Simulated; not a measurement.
System: rocksalt SrO, space group Fm-3m (No. 225), 2 atoms in the primitive cell, in a cell relaxed beforehand; cubic a = 5.161 Å. Here all lengths are changed by ±0.5 %, and the atoms are carried along without relaxing. Computed with an electronic-structure code: r2SCAN, built-in PAW set, no spin polarisation, no spin-orbit coupling, 8×8×8 k mesh, 500 eV cutoff, fixed occupations.

Unstrained, the conduction levels that are followed lie 3.80 eV (X), 4.59 eV (Γ) and 7.10 eV (L) above the valence top at Γ.

Q: How will the band edges respond?

A: For each 1 % of strain: +11 meV at X, −225 meV at Γ and −136 meV at L. Over dlnV = 3 % that gives deformation potentials of +0.4 eV at X, −7.5 eV at Γ and −4.5 eV at L, against the valence top.

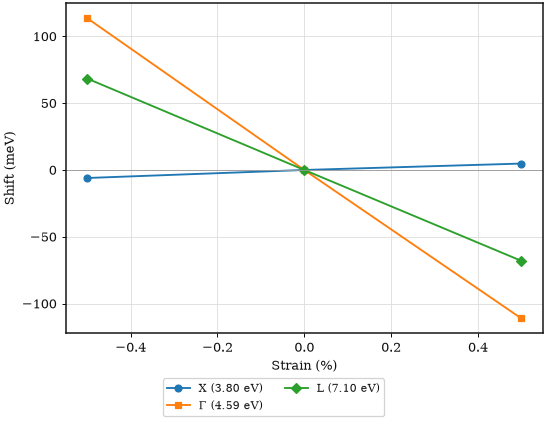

Shifts of the lowest conduction level at the points named, against the centre of the valence top at Γ (unstrained energies in the legend).

The PAW data sets were made with another functional. LDA, GGA and most meta-GGA functionals understate gaps.

Cost: 3 timed runs behind this (inputs of 2 atoms) took 2.1 to 2.2 s of wall time each, on one thread of Intel Xeon 6975P-C (Granite Rapids). The hosts were shared with other jobs. The program was a development build.
